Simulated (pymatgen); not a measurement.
# Site occupancy in a powder pattern: P for As in Fe₂As

Fe₂As, tetragonal, space group P4/nmm (No. 129), with a = 3.627 Å and c = 5.973 Å. Kinematic patterns for X-rays of 0.8809 Å, with 10 %, 20 % and 30 % of the As atoms replaced at random by P. Each pattern is scaled to its strongest line.

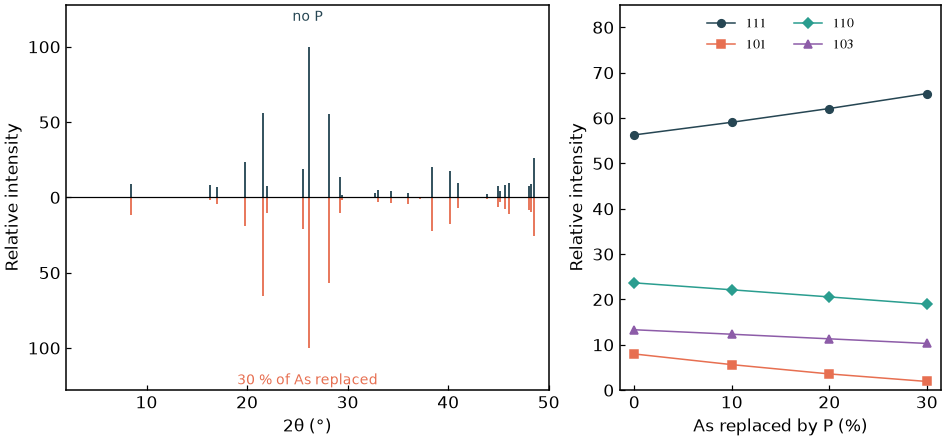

(111) at 21.54° changes most, from 56 % of the strongest line to 65 %. P has 15 electrons, As 33, so the site scatters X-rays less strongly, and lines in which it adds to or cancels the other atoms grow or fade. The cell was kept fixed, so the lines stay where they are; in a real solid solution the lattice constants would change too and shift them.

Unless a measurement is named, the values are calculated.

What the underlying runs cost (pymatgen, X-ray powder pattern, Fe2As): 4 runs, 1.3 s each, on 1 thread of Arm Neoverse V2, shared host.
